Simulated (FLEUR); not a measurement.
**FeBiO3: parallel and opposed starts**

Wanted: the moments of FeBiO3 and the energy of each order that was tried.

Calculated with FLEUR MaX-R8.1; PBE with U = 4.5 eV on Fe d; all-electron FLAPW, Dirac cores, scalar-relativistic bands.

## 1. The structure

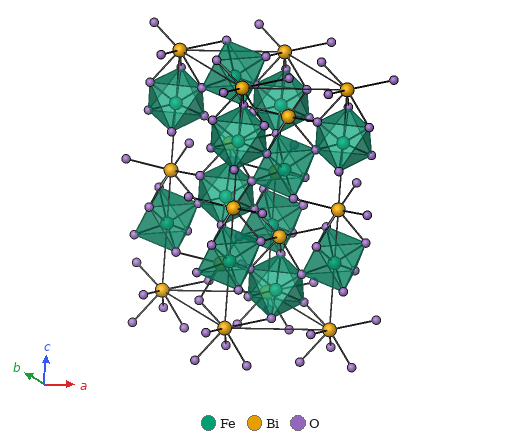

The cell as given, slightly off an axis (iron teal, bismuth orange, oxygen purple). This picture shows the conventional cell, with its axes. Some periodic images of atoms are drawn too.

Coordinates:

```xyz
10
Lattice="2.7938 1.6130 4.6223 -2.7938 1.6130 4.6223 0.0000 -3.2260 4.6223" Properties=species:S:1:pos:R:3 pbc="T T T"
Fe    0.0000    0.0000    3.0674
Fe    0.0000    0.0000   10.0009
Bi    0.0000    0.0000    0.0000
Bi    0.0000    0.0000    6.9335
O    -0.3520   -1.5549    8.6109
O     1.5226    0.4726    8.6109
O    -1.1706    1.0823    8.6109
O     1.1706   -2.1437    6.2998
O    -2.4418    0.0581    6.2998
O     1.2712    2.0856    6.2998
```

## 2. Run 1 (ferro ++)

The parallel start comes first: it shows whether parallel moments hold. A Hubbard U acts on the open shell, since semilocal functionals spread its electrons too much.

inpgen writes inp.xml from crystal.txt; cutoffs, mixing, functional, smearing and local orbitals are then set in the file. The k list default-1 (kpts.xml, not shown) is a Γ-centred 8×8×8 mesh; where the ranks do not divide the number of points, some are split in two of half the weight.

inp.xml reads:

```
<?xml version="1.0" encoding="UTF-8" standalone="no"?>
<fleurInput fleurInputVersion="0.39">
   <comment>
      FeBiO3
   </comment>
   <calculationSetup>
      <cutoffs Kmax="4.4" Gmax="13.2" GmaxXC="13.2" numbands="0"/>
      <scfLoop itmax="120" minDistance="0.0001" maxIterBroyd="15" imix="Anderson" alpha="0.05" precondParam="0.0" spinf="2.0" sdNocoIR="T"/>
      <coreElectrons ctail="T" frcor="F" kcrel="0" coretail_lmax="0"/>
      <xcFunctional name="pbe" relativisticCorrections="F"/>
      <magnetism jspins="2"/>
      <soc l_soc="F" theta="0.0" phi="0.0" spav="F"/>
      <expertModes spex="0" secvar="F"/>
      <geometryOptimization l_f="F" forcealpha="1.0" forcemix="BFGS" epsdisp="0.00001" epsforce="0.00001"/>
      <ldaU l_linMix="F" mixParam="0.05" spinf="1.0"/>
   </calculationSetup>
   <cell>
      <bzIntegration valenceElectrons="98.0" mode="hist" fermiSmearingEnergy="0.00183747">
         <kPointListSelection listName="default-1"/>
         <xi:include xmlns:xi="http://www.w3.org/2001/XInclude" href="kpts.xml"> </xi:include>
      </bzIntegration>
      <xi:include xmlns:xi="http://www.w3.org/2001/XInclude" href="sym.xml"> </xi:include>
      <bulkLattice scale="1.0">
         <bravaisMatrix>
            <row-1>    5.2795168469074802     3.0481304728061547     8.7349440565275120</row-1>
            <row-2>   -5.2795168469074802     3.0481304728061547     8.7349440565275120</row-2>
            <row-3>    0.0000000000000000    -6.0962609454800285     8.7349440565842045</row-3>
         </bravaisMatrix>
      </bulkLattice>
   </cell>
   <atomSpecies>
      <species name="Iron (Fe) 4.001" element="Fe" atomicNumber="26">
         <mtSphere radius="2.28" gridPoints="753" logIncrement="0.016"/>
         <atomicCutoffs lmax="8" lnonsphr="6"/>
         <electronConfig flipSpins="F">
            <coreConfig>(1s1/2) (2s1/2) (2p1/2) (2p3/2)</coreConfig>
            <valenceConfig>(3s1/2) (3p1/2) (3p3/2) (4s1/2) (3d3/2) (3d5/2)</valenceConfig>
            <stateOccupation state="(3d3/2)" spinUp="2.0" spinDown="0.4"/>
            <stateOccupation state="(3d5/2)" spinUp="3.0" spinDown="0.6"/>
         </electronConfig>
         <energyParameters s="4" p="4" d="3" f="4"/>
         <ldaU l="2" U="4.5" J="0.0" l_amf="F"/>
         <lo type="SCLO" l="0" n="3" eDeriv="0"/>
         <lo type="SCLO" l="1" n="3" eDeriv="0"/>
      </species>
      <species name="Bismuth (Bi)" element="Bi" atomicNumber="83">
         <mtSphere radius="2.8" gridPoints="925" logIncrement="0.015"/>
         <atomicCutoffs lmax="10" lnonsphr="8"/>
         <electronConfig flipSpins="F">
            <coreConfig>(1s1/2) (2s1/2) (2p1/2) (2p3/2) (3s1/2) (3p1/2) (3p3/2) (4s1/2) (3d3/2) (3d5/2) (4p1/2) (4p3/2) (5s1/2) (4d3/2) (4d5/2) (5p1/2) (5p3/2) (4f5/2) (4f7/2)</coreConfig>
            <valenceConfig>(6s1/2) (5d3/2) (5d5/2) (6p1/2) (6p3/2)</valenceConfig>
            <stateOccupation state="(6p1/2)" spinUp="0.500000" spinDown="0.500000"/>
            <stateOccupation state="(6p3/2)" spinUp="1.000000" spinDown="1.000000"/>
         </electronConfig>
         <energyParameters s="6" p="6" d="6" f="5"/>
         <lo type="SCLO" l="2" n="5" eDeriv="0"/>
      </species>
      <species name="Oxygen (O)" element="O" atomicNumber="8">
         <mtSphere radius="1.29" gridPoints="427" logIncrement="0.024"/>
         <atomicCutoffs lmax="6" lnonsphr="4"/>
         <electronConfig flipSpins="F">
            <coreConfig>(1s1/2)</coreConfig>
            <valenceConfig>(2s1/2) (2p1/2) (2p3/2)</valenceConfig>
            <stateOccupation state="(2p1/2)" spinUp="0.666667" spinDown="0.666667"/>
            <stateOccupation state="(2p3/2)" spinUp="1.333333" spinDown="1.333333"/>
         </electronConfig>
         <energyParameters s="2" p="2" d="3" f="4"/>
      </species>
   </atomSpecies>
   <atomGroups>
      <atomGroup species="Iron (Fe) 4.001">
         <relPos label="                   1">.2212000000 .2212000000 .2212000000</relPos>
         <relPos label="                   2">-.2788000000 -.2788000000 -.2788000000</relPos>
         <force calculate="T" relaxXYZ="TTT"/>
      </atomGroup>
      <atomGroup species="Bismuth (Bi)">
         <relPos label="                   3">.0000000000 .0000000000 .0000000000</relPos>
         <relPos label="                   4">1.000/2.000 1.000/2.000 1.000/2.000</relPos>
         <force calculate="T" relaxXYZ="TTT"/>
      </atomGroup>
      <atomGroup species="Oxygen (O)">
         <relPos label="                   5">.3973000000 -.4767000000 -.0577000000</relPos>
         <relPos label="                   6">-.0577000000 .3973000000 -.4767000000</relPos>
         <relPos label="                   7">-.4767000000 -.0577000000 .3973000000</relPos>
         <relPos label="                   8">.4423000000 .0233000000 -.1027000000</relPos>
         <relPos label="                   9">.0233000000 -.1027000000 .4423000000</relPos>
         <relPos label="                  10">-.1027000000 .4423000000 .0233000000</relPos>
         <force calculate="T" relaxXYZ="TTT"/>
      </atomGroup>
   </atomGroups>
   <output dos="F" band="F" slice="F">
      <bandDOS minEnergy="-.5*Htr" maxEnergy="0.5*Htr" sigma="0.015" storeEVData="T"/>
      <plotting iplot="0" polar="F">
         <plot TwoD="T" vec1="  1.0  0.0  0.0" vec2="  0.0  1.0  0.0" vec3="  0.0  0.0  1.0" zero="  0.0  0.0  0.0" file="plot"/>
      </plotting>
      <moessbauerParams electricFieldGradient="F" isomerShift="F" coreHyperfine="F" valenceHyperfine="F"/>
   </output>
</fleurInput>
```

crystal.txt reads:

```
FeBiO3
&input film=F cartesian=F /
2.79380000000  1.61300118209  4.62233333329
-2.79380000000  1.61300118209  4.62233333329
0.00000000000  -3.22600236411  4.62233333332
1.8897261246
1.0 1.0 1.0

10
26 0.22120000000  0.22120000000  0.22120000000 : 4.001
26 0.72120000000  0.72120000000  0.72120000000 : 4.001
83 0.00000000000  0.00000000000  0.00000000000
83 0.50000000000  0.50000000000  0.50000000000
8 0.39730000000  0.52330000000  0.94230000000
8 0.94230000000  0.39730000000  0.52330000000
8 0.52330000000  0.94230000000  0.39730000000
8 0.44230000000  0.02330000000  0.89730000000
8 0.02330000000  0.89730000000  0.44230000000
8 0.89730000000  0.44230000000  0.02330000000

&kpt div1=8 div2=8 div3=8 gamma=T /
```

Launch:

```bash
> OMP_NUM_THREADS=1 inpgen -f crystal.txt > inpgen.log  # inp.xml is then edited as shown
> OMP_NUM_THREADS=1 mpirun -n 4 fleur_MPI > fleur.log
```

Log:

```text
Welcome to FLEUR        (www.flapw.de)
      MaX-Release 8.1          (www.max-centre.eu)

 ========== k-point set info ==========
 Selected k-point list: default-1
 k-point list type: mesh
 0 x 0 x 0
 Number of k points: 68

 ------------Calculation Setup---------------------------
 Number of MPI-tasks      :            4
 Number of PE/node        :            4
 Number of OMP-threads    :            1
 k-points in parallel     :            4
 pe's per k-point         :            1
 No of k-point loops      :           17
 Eigenvalue solver        :       lapack
 Number of basis functions:         1345
 Approximate size of matrices (H+S) per k-point:         0.054 GB
 --------------------------------------------------------
 no density matrix found ... skipping LDA+U
 Reset of history
 Iteration:     1   Distance:      27.43668167 me/bohr^3
 Iteration:     2   Distance:      23.79375934 me/bohr^3
 Iteration:     3   Distance:      19.95962753 me/bohr^3
 Iteration:     4   Distance:       9.38362417 me/bohr^3
 Iteration:     5   Distance:       9.44306250 me/bohr^3
 Iteration:     6   Distance:       4.84836995 me/bohr^3
 Iteration:     7   Distance:       2.44553552 me/bohr^3
 Iteration:     8   Distance:       1.08895482 me/bohr^3
 Iteration:     9   Distance:       1.30014737 me/bohr^3
 Iteration:    10   Distance:       0.45782823 me/bohr^3
 Iteration:    11   Distance:       0.23844476 me/bohr^3
 Iteration:    12   Distance:       0.09168711 me/bohr^3
 Iteration:    13   Distance:       0.03631952 me/bohr^3
 Iteration:    14   Distance:       0.02877513 me/bohr^3
 Iteration:    15   Distance:       0.00776000 me/bohr^3
 Iteration:    16   Distance:       0.00245215 me/bohr^3
 Iteration:    17   Distance:       0.00209840 me/bohr^3
 Iteration:    18   Distance:       0.00112802 me/bohr^3
 Iteration:    19   Distance:       0.00049027 me/bohr^3
 Iteration:    20   Distance:       0.00024973 me/bohr^3
 Iteration:    21   Distance:       0.00007492 me/bohr^3

 ********************************************************************
 Run finished successfully
 Stop message:
   all done
 ********************************************************************

--- out.xml (last complete iteration) ---
<iteration numberForCurrentRun="   21" overallNumber="   21">
         [... left out ...]
         <bandgap value="1.4754364835" units="eV"/>
         <sumValenceSingleParticleEnergies value="-20.3139564889" units="Htr"/>
         <FermiEnergy value="0.5059464629" units="Htr"/>
         <valenceDensity>
            <mtCharges spin="1">
               <mtCharge atomType="1" total="9.3790782" s="1.1701521" p="3.2184179" d="4.9283348" f="0.0450364"/>
               <mtCharge atomType="2" total="6.5412489" s="0.8654665" p="0.5180365" d="5.0661844" f="0.0641643"/>
               <mtCharge atomType="3" total="2.1076722" s="0.6475348" p="1.4581408" d="0.0017665" f="0.0001920"/>
            </mtCharges>
            <mtCharges spin="2">
               <mtCharge atomType="1" total="5.0940677" s="1.1431872" p="3.1829344" d="0.7094068" f="0.0423216"/>
               <mtCharge atomType="2" total="6.5169486" s="0.8628740" p="0.5031232" d="5.0650067" f="0.0613610"/>
               <mtCharge atomType="3" total="1.9464728" s="0.6345011" p="1.3109014" d="0.0009549" f="0.0000969"/>
            </mtCharges>
            <spinDependentCharge spin="1" total="54.0000000" interstitial="9.5133126" mtSpheres="44.4866874"/>
            <spinDependentCharge spin="2" total="44.0000000" interstitial="9.0991306" mtSpheres="34.9008694"/>
            <totalCharge value="98.0000000000"/>
         </valenceDensity>
         [... left out ...]
         <allElectronCharges>
            <spinDependentCharge spin="1" total="138.0000000" interstitial="9.5139853" mtSpheres="128.4860147"/>
            <spinDependentCharge spin="2" total="128.0000000" interstitial="9.0998026" mtSpheres="118.9001974"/>
            <totalCharge value="265.9999999651"/>
         </allElectronCharges>
         <magneticMomentsInMTSpheres units="muBohr">
            <globalMagMoment atomType="1" vec="0.00000   0.00000   4.28501"/>
            <localMagMoment atomType="1" vec="0.00000   0.00000   4.28501"/>
            <globalMagMoment atomType="2" vec="0.00000   0.00000   0.02430"/>
            <localMagMoment atomType="2" vec="0.00000   0.00000   0.02430"/>
            <globalMagMoment atomType="3" vec="0.00000   0.00000   0.16120"/>
            <localMagMoment atomType="3" vec="0.00000   0.00000   0.16120"/>
         </magneticMomentsInMTSpheres>
         <moessbauerParams unitsHFF="kG" unitsIS="e/bohr^3" unitsEFG="Htr/bohr^2">
         </moessbauerParams>
         <totalEnergy value="   -46159.9969301999" units="Htr">
            <sumOfEigenvalues value="   -28379.9411394711">
               <coreElectrons value="-28359.6271829823"/>
               <valenceElectrons value="-20.3139564889"/>
            </sumOfEigenvalues>
            <densityCoulombPotentialIntegral value="-80648.7321081397"/>
            <densityEffectivePotentialIntegral value="-81903.8231082083"/>
            <chargeDenXCDenIntegral value="-960.6903906902"/>
            <FockExchangeEnergyValence value="0.0000000000"/>
            <FockExchangeEnergyCore value="0.0000000000"/>
            <atomTypeDependentContributions atomType="1">
               <electronNucleiInteractionDifferentMTs value="3033.6921081555"/>
               <MadelungTerm value="-29.4434455873"/>
            </atomTypeDependentContributions>
            <atomTypeDependentContributions atomType="2">
               <electronNucleiInteractionDifferentMTs value="54683.5175187847"/>
               <MadelungTerm value="-99.6195610788"/>
            </atomTypeDependentContributions>
            <atomTypeDependentContributions atomType="3">
               <electronNucleiInteractionDifferentMTs value="509.7872740896"/>
               <MadelungTerm value="-43.5872360715"/>
            </atomTypeDependentContributions>
            <dftUCorrection value="-0.8246895905"/>
            <tkbTimesEntropy value="0.0000000000"/>
            <freeEnergy value="-46159.9969301999"/>
            <extrapolationTo0K value="-46159.9969301999"/>
         </totalEnergy>
         <ldaUDensityMatrix>
            <densityMatrixFor spin="1" atomType="1" uIndex="1" l="2" U="4.50000000" J="0.00000000">
               (+0.98508,+0.00000) (+0.00000,+0.00000) (+0.00000,+0.00000) (-0.01147,+0.01550) (+0.00000,+0.00000)
               (+0.00000,+0.00000) (+0.99443,+0.00000) (+0.00000,+0.00000) (+0.00000,+0.00000) (+0.01151,-0.01514)
               (+0.00000,+0.00000) (+0.00000,+0.00000) (+0.96945,+0.00000) (+0.00000,+0.00000) (+0.00000,+0.00000)
               (-0.01147,-0.01550) (+0.00000,+0.00000) (+0.00000,+0.00000) (+0.99484,+0.00000) (+0.00000,+0.00000)
               (+0.00000,+0.00000) (+0.01151,+0.01514) (+0.00000,+0.00000) (+0.00000,+0.00000) (+0.98453,+0.00000)
            </densityMatrixFor>
            <densityMatrixFor spin="2" atomType="1" uIndex="1" l="2" U="4.50000000" J="0.00000000">
               (+0.14140,+0.00000) (+0.00000,+0.00000) (+0.00000,+0.00000) (-0.03193,+0.06485) (+0.00000,+0.00000)
               (+0.00000,+0.00000) (+0.17138,+0.00000) (+0.00000,+0.00000) (+0.00000,+0.00000) (+0.03260,-0.06369)
               (+0.00000,+0.00000) (+0.00000,+0.00000) (+0.07977,+0.00000) (+0.00000,+0.00000) (+0.00000,+0.00000)
               (-0.03193,-0.06485) (+0.00000,+0.00000) (+0.00000,+0.00000) (+0.17674,+0.00000) (+0.00000,+0.00000)
               (+0.00000,+0.00000) (+0.03260,+0.06369) (+0.00000,+0.00000) (+0.00000,+0.00000) (+0.14012,+0.00000)
            </densityMatrixFor>
         </ldaUDensityMatrix>
         <ldaUDensityMatrixConvergence>
            <distance spin="1" distance="0.000000"/>
            <distance spin="2" distance="0.000003"/>
         </ldaUDensityMatrixConvergence>
         <densityConvergence units="me/bohr^3">
            <chargeDensity spin="1" distance="0.0000449386"/>
            <chargeDensity spin="2" distance="0.0000441242"/>
            <overallChargeDensity distance="0.0000749176"/>
            <spinDensity distance="0.0000481686"/>
         </densityConvergence>
      </iteration>
```

Elapsed: 12 min, on 4 MPI ranks of Intel Xeon 6975P-C (Granite Rapids), shared host; peak memory 0.91 GiB; 48 min of CPU time.

Spin moment in the muffin-tin sphere by atom:

```tsv
atom	spin moment in the muffin-tin sphere (μB)
Fe1	4.29
Fe2	4.29
Bi3	0.02
Bi4	0.02
O5	0.16
O6	0.16
O7	0.16
O8	0.16
O9	0.16
O10	0.16
```

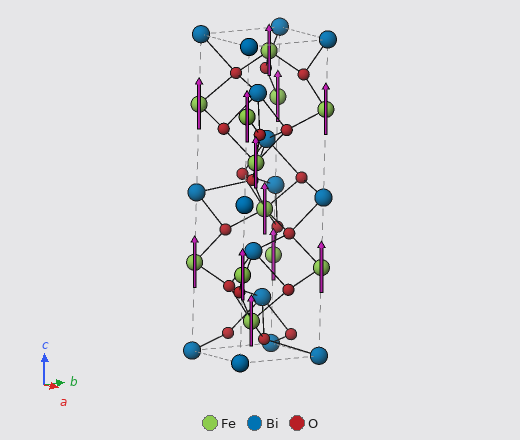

Spin moment in the muffin-tin sphere as arrows, the longest 4.29 μB. Up and down stand for the sign. Arrows give size and sign along the axis of quantisation, drawn up and down the page. Bonds to atoms that aren't drawn are left out. Some periodic images of atoms are drawn too.

This step gave:

```
free energy                                                       : -1256077.5056 eV
program's band gap on this mesh (in a metal only a level spacing) : 1.475 eV
magnetization                                                     : 10 μB
final state                                                       : ferromagnetic
```

After 21 cycles the largest moment stands at 4.29 μB.

[end of part 1 of 3]

[Logs and program files are shortened in this print: banners, set-up blocks, solver, clock and traceback lines can be left out without a mark of their own.]

[Logs are printed without paths, hosts, clocks, repeated set-up lines and the standing remarks that a program may print on its own settings, such as how far it seeks lower states.]

[Hosts, paths, dates, database ids (printed as entryN), source tags and the programs' standing remarks are cut or masked in the printed files.]

[Where a cell is said to come from a database of computed structures, the database is the Materials Project.]
